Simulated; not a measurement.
# The crystal structure of CsHgBr₃

CsHgBr₃, tetragonal, space group I4/mmm (No. 139), with a = 7.924 Å and c = 11.079 Å. Cell and atoms were relaxed with PBEsol.

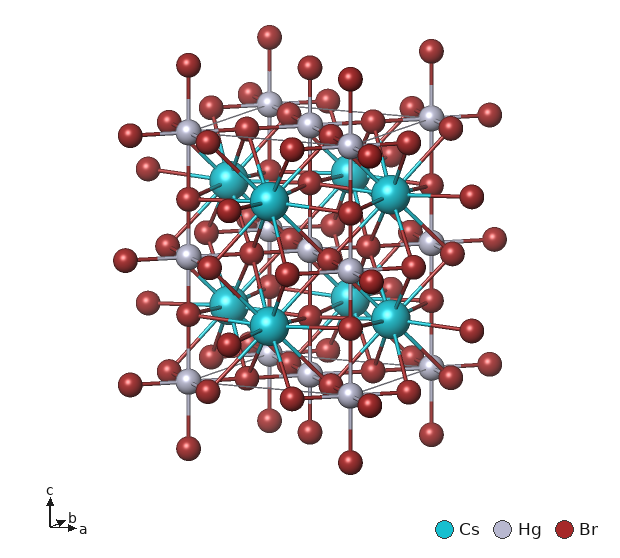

Atoms beyond the cell are drawn where they complete the neighbours of those inside.

Around each Cs lie twelve Br, at the corners of a cuboctahedron, 3.94–3.97 Å away. Each Hg has six Br neighbours, 2.56–2.98 Å away, at the corners of a distorted octahedron. The CsBr₁₂ cuboctahedra share faces and corners with one another. The HgBr₆ octahedra share corners with one another. Each Br is bound to four Cs and two Hg. Taken together, the bonds run through the whole crystal in three dimensions.

The conventional cell holds 4 formula units in 695.6 Å³, which makes a density of 5.47 g/cm³.

The run (cell relaxation, PBEsol, CsHgBr3, 10 atoms, k-mesh 6×6×6, cutoff 420 eV) took 72 s on 4 threads of Arm Neoverse V2, shared host.
